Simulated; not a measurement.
**Li4NbO5 (charge −2): single-point calculation**

Li4NbO5 (defect cell, 10 atoms in the cell, total charge −2), computed with DFT PBE, scalar-relativistic, plane waves, PAW, PAW set soft_1, no spin polarisation.

The structure derives from a Materials Project entry. Figures and captions count atoms from 1; the log counts them from 0 in places.

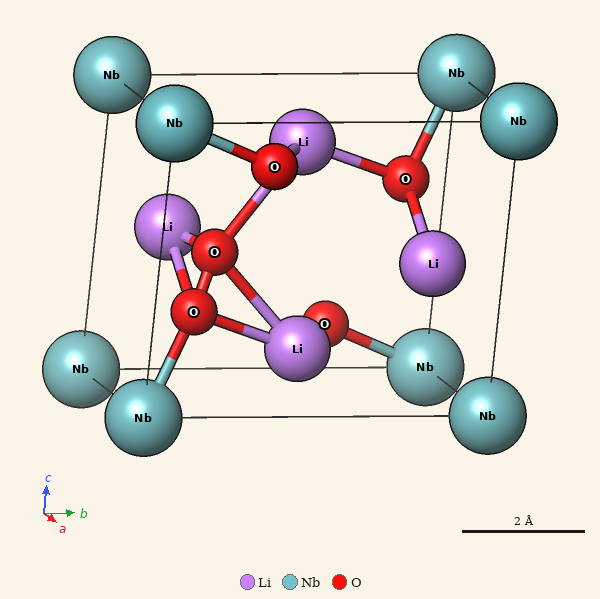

Figure 1. The structure (ball-and-stick view of the reduced cell, seen slightly off an axis). An atom can appear more than once, as a periodic image.

## Key numbers

```tsv
quantity	value
outcome	converged
electrons treated	57
free energy	−8189.0944 eV
Fermi energy	10.418 eV
gap on the k-point mesh	none (metallic)
pressure	21.21 GPa
largest force (length of the vector)	32.615 eV/Å
hardware	4 threads of AMD EPYC (Zen 3), 64 GiB of memory available, shared host
wall time	61 s (CPU time 3.9 min)
peak memory	0.94 GiB
```

The cell is charged and computed with a neutralising background, so its energy and pressure depend on the cell and aren't those of a real crystal. The cell holds an odd number of electrons but the run has no spin polarisation, so a band is left half filled.

## Input file
```yaml
crystal:
  lattice:
    - [-3.8511876478, 3.8511876478, 1.647861765]
    - [3.8511876478, -3.8511876478, 1.647861765]
    - [3.8511876478, 3.8511876478, -1.647861765]
  atoms:
    - { symbol: Li, position: [0.3340188153, 0.1578391986, 0.4918580139] }
    - { symbol: Li, position: [0.8421608014, 0.3340188153, 0.1761796167] }
    - { symbol: Li, position: [0.1578391986, 0.6659811847, 0.8238203833] }
    - { symbol: Li, position: [0.6659811847, 0.8421608014, 0.5081419861] }
    - { symbol: Nb, position: [0.0, 0.0, 0.0] }
    - { symbol: O, position: [0.7594283594, 0.0788716348, 0.8382999942] }
    - { symbol: O, position: [0.9211283652, 0.7594283594, 0.6805567246] }
    - { symbol: O, position: [0.0788716348, 0.2405716406, 0.3194432754] }
    - { symbol: O, position: [0.2405716406, 0.9211283652, 0.1617000058] }
    - { symbol: O, position: [0.7816940608, -0.4659811847, -0.4842871239] }
total_charge: -2
basis:
  ecutwfc: 420
kpoints:
  mp_grid: { grid: [8, 8, 8] }
hamiltonian:
  xc: pbe
  pseudopotentials: { kind: paw, paw: { folder: soft_1 } }
scf:
  occupations: { method: gaussian, width: 0.05 }
output:
  forces: true
  stress: true
  eigenvalues: true
  write_density: true
  write_potential: true
  elf: true
  volumetric_format: npy
```

Launched with:
```bash
dft run input.yaml --threads 4 --pin off --max-ram 8192MiB --backend cpu --events-out ev --progress --plain --runs-dir out
```

## Output
```
Engine: dft, x86_64-unknown-linux-gnu
Pseudopotentials: kind: paw
Pseudopotential: Li, paw, valence charge 3, recommended cutoff 420 eV (normal), [file]
Pseudopotential: Nb, paw, valence charge 13, recommended cutoff 420 eV (normal), [file]
Pseudopotential: O, paw, valence charge 6, recommended cutoff 420 eV (normal), [file]
Functional definition: PBE
  parameter kappa = 0.804
  parameter beta = 0.06672455060314922
  exchange = pbe_x(kappa = kappa, mu = beta*pi^2/3)
  correlation = pbe_c(beta = beta)
Crystal: 10 atoms, lattice volume = 97.762 Å³
Basis set: ecut = 420 eV, 1921 PW (Γ), exchange–correlation on 80×80×80 points (8 copies of the dense FFT grid, shifted against one another)
Bands: 39, of which v1, the nominal top of the filled ones, is band 29 counted from 1 (28 counted from 0)
Symmetry: 1 space group operations
Space group: P1 (ITA 1), of the structure as read, at distance tolerance 4.6e-5 Å
k-points: 260 of 512 (time reversal used)
Non-local potential: Li, projectors of the file, l = 0: 3, l = 1: 2, l = 2: 1
Non-local potential: Nb, projectors of the file, l = 0: 3, l = 1: 2, l = 2: 2, l = 3: 1
Non-local potential: O, projectors of the file, l = 0: 2, l = 1: 2, l = 2: 1
PAW form: soft (Blöchl's): semilocal exchange-correlation on the pseudo side does not see the compensation charge
PAW one-centre angular grid: Li, 110 points (default); XC on 96 Gauss nodes
PAW one-centre angular grid: Nb, 590 points (default); XC on 64 Gauss nodes
PAW one-centre angular grid: O, 110 points (default); XC on 64 Gauss nodes
Initial density: superposition of atomic densities (chi_scale 0.1, normalization cell, long waves kept (reshape's long-wave potential 0.18 eV rms))
Initial wavefunctions: pseudopotential atomic-orbital guess
Functional: x = pbe(κ = 0.804, μ = 0.2195149727645171), c = pbe(β = 0.06672455060314922)
SCF iter   1: F=—  HF=-8195.002968 eV  |F-HF|=—  |Δ(HF+E_count)|=         —  Δρ=1.36e-1  dr2=3.86e1  ethr=3.10e-3  ⟨swp⟩=6.3  Hψ=45647  notcnv=0  defer=21
preconditioner: auto → Resta (q_TF=auto, 2.494 Å⁻¹)  ε∞=4.3  [insulator: Δε(μ)=0.333 eV  Ē_g=12.922 eV  σ=0.050 eV  W_gap=1.00  n_scr=20 (ndim 8)  ℏωp=23.5 eV  f_vac=0.000  D(μ)=0.00/eV (n_scr^D=0)  ε∞_Penn≈4.3]
SCF iter   2: F=—  HF=-8190.461306 eV  |F-HF|=—  |Δ(HF+E_count)|=    4.54e0  Δρ=6.15e-2  dr2=9.17e0  ethr=3.10e-3  ⟨swp⟩=3.0  Hψ=20683  notcnv=0  defer=1038
preconditioner: auto → Kerker (q_TF=auto, 2.494 Å⁻¹)  [metal: Δε(μ)=0.001 eV  Ē_g=13.128 eV  σ=0.050 eV  W_gap=0.01  n_scr=20 (ndim 8)  ℏωp=23.5 eV  f_vac=0.000  D(μ)=4.82/eV (n_scr^D=44)]
SCF iter   3: F=—  HF=-8189.219623 eV  |F-HF|=—  |Δ(HF+E_count)|=    1.24e0  Δρ=2.35e-2  dr2=5.14e-1  ethr=3.10e-3  ⟨swp⟩=3.0  Hψ=20730  notcnv=0  defer=1095
SCF iter   4: F=—  HF=-8189.111978 eV  |F-HF|=—  |Δ(HF+E_count)|=   1.08e-1  Δρ=6.69e-3  dr2=1.05e-1  ethr=9.02e-4  ⟨swp⟩=3.0  Hψ=18603  notcnv=0  defer=1077
SCF iter   5: F=—  HF=-8189.097871 eV  |F-HF|=—  |Δ(HF+E_count)|=   1.41e-2  Δρ=3.05e-3  dr2=2.18e-2  ethr=1.84e-4  ⟨swp⟩=2.0  Hψ=11579  notcnv=0  defer=1077
SCF iter   6: F=—  HF=-8189.094732 eV  |F-HF|=—  |Δ(HF+E_count)|=   3.14e-3  Δρ=1.17e-3  dr2=2.03e-3  ethr=3.82e-5  ⟨swp⟩=2.0  Hψ=13895  notcnv=0  defer=1072
SCF iter   7: F=—  HF=-8189.094423 eV  |F-HF|=—  |Δ(HF+E_count)|=   3.09e-4  Δρ=4.57e-4  dr2=2.81e-4  ethr=3.57e-6  ⟨swp⟩=2.0  Hψ=17807  notcnv=0  defer=1067
SCF iter   8: F=—  HF=-8189.094400 eV  |F-HF|=—  |Δ(HF+E_count)|=   2.31e-5  Δρ=1.34e-4  dr2=3.70e-5  ethr=4.93e-7  ⟨swp⟩=2.0  Hψ=15077  notcnv=0  defer=1067
SCF iter   9: F=—  HF=-8189.094423 eV  |F-HF|=—  |Δ(HF+E_count)|=   2.30e-5  Δρ=5.46e-5  dr2=4.83e-6  ethr=6.50e-8  ⟨swp⟩=2.0  Hψ=12609  notcnv=0  defer=1067
SCF iter  10: F=—  HF=-8189.094423 eV  |F-HF|=—  |Δ(HF+E_count)|=   5.54e-7  Δρ=1.84e-5  dr2=5.51e-7  ethr=8.48e-9  ⟨swp⟩=2.0  Hψ=12675  notcnv=0  defer=1067
SCF iter  11: F=-8189.094423 eV  HF=-8189.094423 eV  |F-HF|=3.02e-8  |Δ(HF+E_count)|=   1.59e-8  Δρ=5.83e-6  dr2=7.59e-8  ethr=1.75e-10  ⟨swp⟩=18.4  Hψ=77425  notcnv=0
SCF 1 converged in 11 iterations: F = -8189.094423 eV  dr2 = 7.59e-8
  greatest PAW one-centre occupation: 1.000 electrons in one spin orbital (limit 2), on the Li atom at site 0 (counted from 0), in its partial waves of l = 0
```

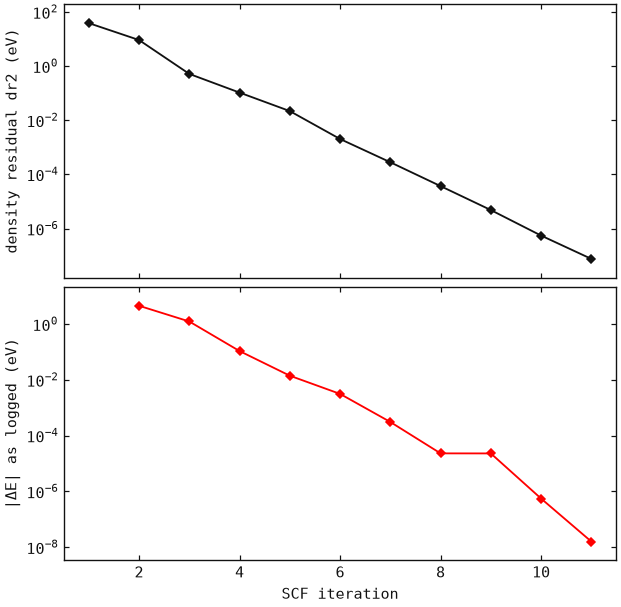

Figure 2. Convergence of the self-consistent field: density residual dr2 and size of the energy change against the SCF iteration. The residual falls at every step.

```
SCF converged after 11 iterations
Free energy (F): -8189.094423 eV
Harris-Foulkes:  -8189.094423 eV  (|F-HF|=3.02e-8)
Internal energy: -8189.090177 eV  (E = F + TS)
E sigma→0 (E₀):  -8189.092300 eV
Entropy (-TS):   -0.004246 eV (-0.425 meV/atom)
Fermi energy:    10.417846 eV
--- Per-component energies (eV) ---
  E_band       = -554.745286
  E_kinetic    = 1347.552763
  E_local      = -3708.061617  (includes V_loc(G=0)·N_el)
  E_nonlocal   = 295.187920
  E_hartree    = 1331.802153
  E_xc         = -582.799278
  E_vxc        = -734.310531  (∫ρ·V_xc dr)
  E_paw        = -4003.666873  (= ΣΔE_a)
  E_vpaw       = -418.717102  (= ΣTr[D̂ρ^β])
  E_aug_tail   = 0.005118  (compensation charges beyond the density's cutoff)
  E_ewald      = -2869.110362
  E_smearing   = -0.004246  (= −TS)
  E_closure    = 0.000000  (closes the sum)
  E_deformation_potential = -33.099408  (in the stress; not in F)
  Σ components = -8189.094423   (vs F -8189.094423, Δ=0.00e0)
--- Forces (eV/Å), atoms counted from 1 ---
  atom   1  Li     0.33857218    -2.94985094    -8.23123480
  atom   2  Li     0.30130739    -0.15944324     0.00327747
  atom   3  Li     0.04024339     0.67259300    -0.01495784
  atom   4  Li     0.17160372    -0.41819394     0.06618078
  atom   5  Nb    -0.10110378     0.84913243    -0.13699124
  atom   6  O      1.17831371    -3.92917592    -0.04511755
  atom   7  O     28.89942219     8.61092334    11.76683403
  atom   8  O      3.12802556     1.27907401    -0.17915548
  atom   9  O     -2.04625259     2.14512020    -0.35557041
  atom  10  O    -31.91030901    -6.10012151    -2.87332206
  max |Σ_I F_I| component: 1.77e-4 eV/Å
--- Stress (GPa, compression-positive) ---
       50.894898      16.399451      16.387067
       16.399431       7.705912      11.375622
       16.387070      11.375629       5.039669
  P = ⅓ Tr σ = 21.2135 GPa (212.135 kbar)
--- Band table (eV; the first three rows and the last of 260) ---
  k-point 0: bands = ["-46.1008", "-38.5647", "-38.5431", "-38.3100", "-37.7473", "-24.0965", "-22.7762", "-22.7063", "-21.6871", "-10.7159", "-10.4705", "-9.6268", "-7.3754", "-3.3434", "-3.0882", "-2.1766", "2.0913", "2.7224", "3.2890", "3.8182", "3.9799", "4.1135", "4.6406", "5.0154", "5.0618", "6.5710", "6.7870", "6.9511", "10.9084", "11.3021", "11.4636", "11.5531", "12.5504", "13.0399", "14.6816", "15.6297", "15.7196", "16.7460", "17.3588"]
  k-point 1: bands = ["-46.1008", "-38.5647", "-38.5432", "-38.3100", "-37.7473", "-24.0971", "-22.7759", "-22.7055", "-21.6871", "-10.7174", "-10.4700", "-9.6300", "-7.3692", "-3.3382", "-3.0873", "-2.1852", "2.0589", "2.7593", "3.2834", "3.8218", "3.9444", "4.1544", "4.6256", "5.0201", "5.0713", "6.4754", "6.8687", "6.9550", "10.8806", "11.3047", "11.4589", "11.6013", "12.5120", "13.1413", "14.5406", "15.4582", "15.8733", "16.8499", "17.4341"]
  k-point 2: bands = ["-46.1007", "-38.5646", "-38.5432", "-38.3101", "-37.7473", "-24.0988", "-22.7752", "-22.7036", "-21.6871", "-10.7186", "-10.4733", "-9.6354", "-7.3553", "-3.3249", "-3.0853", "-2.2049", "1.9733", "2.8148", "3.3293", "3.8310", "3.9015", "4.2044", "4.5786", "5.0297", "5.0911", "6.3441", "6.8906", "7.0412", "10.8449", "11.2845", "11.4500", "11.6677", "12.5042", "13.3430", "14.2044", "15.3237", "16.1699", "16.8954", "17.6129"]
  k-point 259: bands = ["-46.1007", "-38.5623", "-38.5456", "-38.3102", "-37.7474", "-24.1009", "-22.7743", "-22.7009", "-21.6871", "-10.6017", "-10.4730", "-9.7785", "-7.3592", "-3.2698", "-3.0834", "-2.2259", "2.2432", "2.7880", "3.3450", "3.5969", "3.9628", "4.3298", "4.5085", "4.8086", "4.9547", "6.3901", "6.6877", "7.1090", "11.2083", "11.2946", "11.4412", "11.5247", "12.2695", "13.1856", "14.6015", "16.1139", "16.7521", "17.1790", "17.6333"]
```

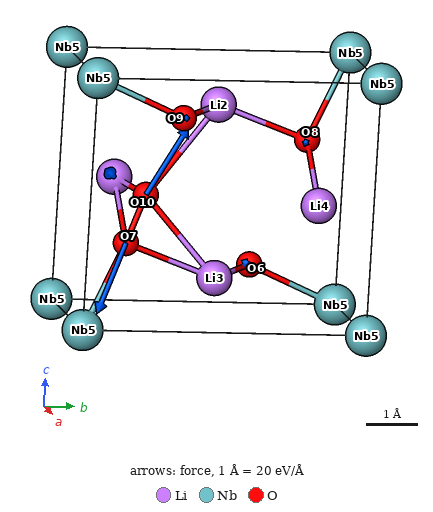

Figure 3. Forces on the atoms as blue arrows (ball-and-stick view of the reduced cell, seen slightly off an axis; atoms are numbered from 1 in the order of the input); the smallest are left out. The largest act on O10 (32.61 eV/Å); O7 (32.37 eV/Å). The geometry is not a stationary point of this energy.

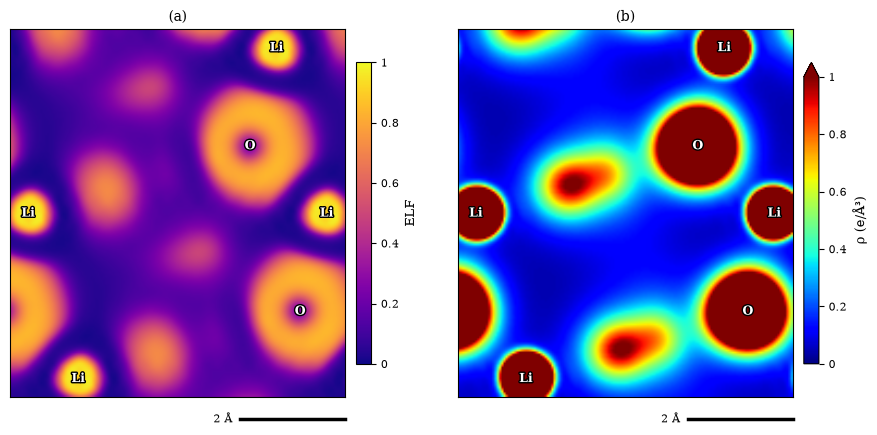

Figure 4. (a) ELF; (b) valence charge density (pseudo) on the (11̄0) plane of the calculation cell. The section cuts through Li and O sites. Away from the nuclei the density in this plane falls to 0.04 e/Å³ at its lowest. The strong features right at Li lie inside the PAW spheres (semicore, d or f shells) and say nothing about bonding. In a PAW calculation such maps are meaningful between the atoms, not at the nuclei.
